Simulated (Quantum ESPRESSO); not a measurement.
# How the atoms of KMgF₃ vibrate

KMgF₃, cubic, space group Pm3̄m (No. 221), with a = 3.907 Å. Drawn are three of the zone-centre modes. The arrows give direction and relative size of each atom's displacement. Modes computed with LDA in Quantum ESPRESSO (a plane-wave cutoff of 1143 eV and 6 × 6 × 6 k-points), at the computed lattice constants.

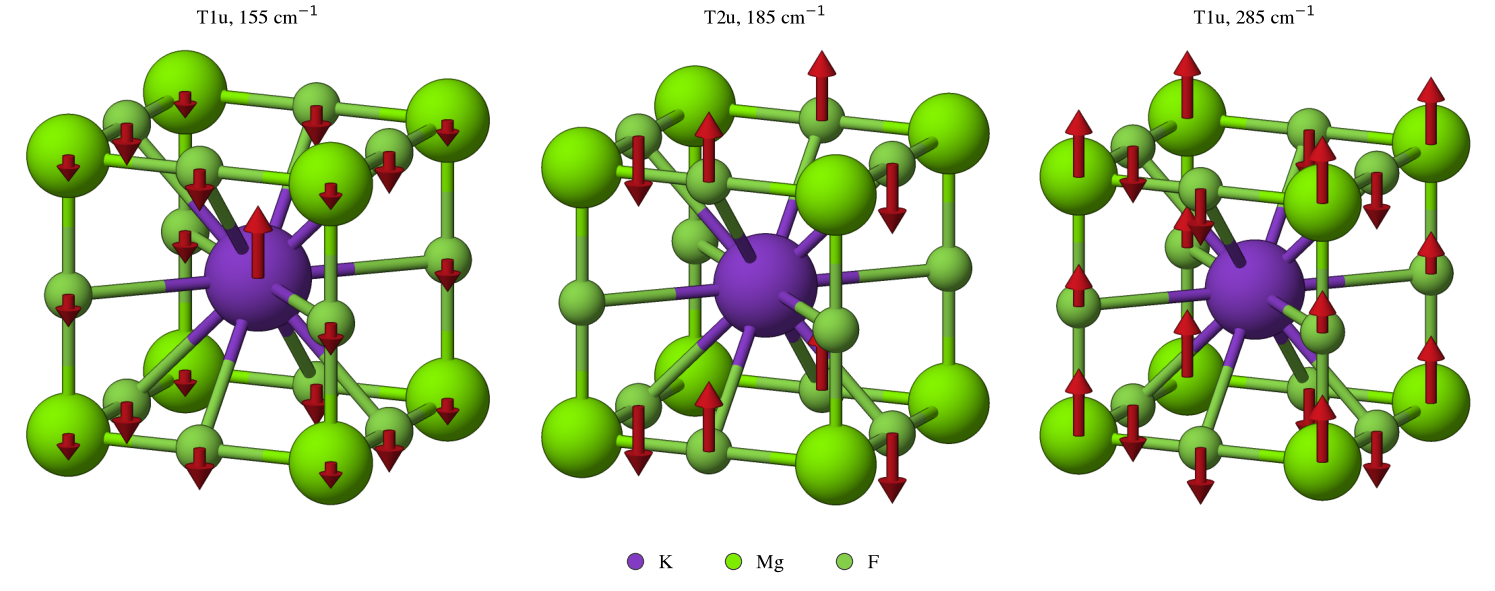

The T1u mode at 155 cm⁻¹ is threefold, so the motion can also point elsewhere; in it K has 67 % of the kinetic energy. It absorbs infrared light. The T2u mode at 185 cm⁻¹ is threefold, so the motion can also point elsewhere; in it the K atom and the Mg atom stay at rest and the F atoms move. It absorbs no infrared light. The T1u mode at 285 cm⁻¹ is threefold, so the motion can also point elsewhere; in it F has 58 % of the kinetic energy. For polar vibrations these are the transverse frequencies; the longitudinal partner, which the crystal's own electric field lifts, lies higher.

Wall times in the study that this comes from, which may hold more runs than are used here (LDA, KMgF3, 5 atoms, k-mesh 6×6×6, cutoff 84 Ry), on shared hosts:

| program | run | hardware | wall time |
| --- | --- | --- | --- |
| Quantum ESPRESSO's pw.x | SCF | 4 MPI ranks of Intel Xeon Platinum 8559C (Emerald Rapids) | 8.2 s |
| Quantum ESPRESSO's ph.x | phonons by linear response | 4 MPI ranks of Intel Xeon Platinum 8559C (Emerald Rapids) | 5.2 min |
| Quantum ESPRESSO's dynmat.x | zone-centre modes, IR and Raman | 1 thread of Intel Xeon Platinum 8559C (Emerald Rapids) | 0.56 s |

Each time is that of one step. Some steps read the files of earlier runs, which need not all be listed here.

[This study's Quantum ESPRESSO runs used version 7.5.]
